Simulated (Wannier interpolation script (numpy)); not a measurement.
# Co: a map of the Berry curvature

Cobalt (Co), hexagonal, space group P6₃/mmc (No. 194); a = 2.507 Å and c = 4.070 Å. PBE with spin–orbit coupling in the unnamed code; Wannier functions on 5 × 5 × 3 k-points give the curvature at any point between. The map shows the z component of the Berry curvature of the filled states on the plane through Γ at right angles to x, over one repeat of the reciprocal lattice. Here x lies along a and z along c. The majority spins point along +z; turning them round would reverse the colours.

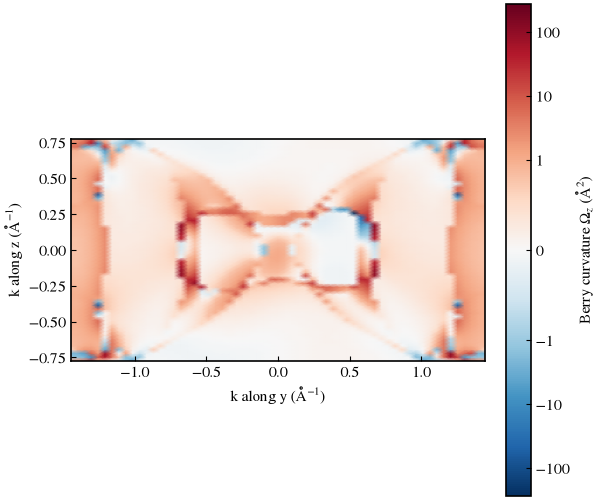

The curvature is very uneven: 1.0 % of the points hold half of its total size. Sampled on 61 × 61 points, the values run from −272 to 108 Å², and the colour scale is logarithmic away from zero. The points lie 0.048 Å⁻¹ apart; finer structure doesn't show, so thin lines can break up into dashes, and the extremes depend on the spacing. Large values arise where a filled and an empty band nearly touch. Sums over the zone, such as the Hall conductivity, therefore need dense meshes.

Unless a measurement is named, the values are calculated.

Cost of the run (Wannier interpolation script, sums over meshes up to 140×140×84, PBE, spin-orbit, Co, 2 atoms, k-mesh 5×5×3, cutoff 910 eV): 2.5 min of wall time on 16 threads of Arm Neoverse N1, shared host. The earlier runs whose files it reads are not counted.
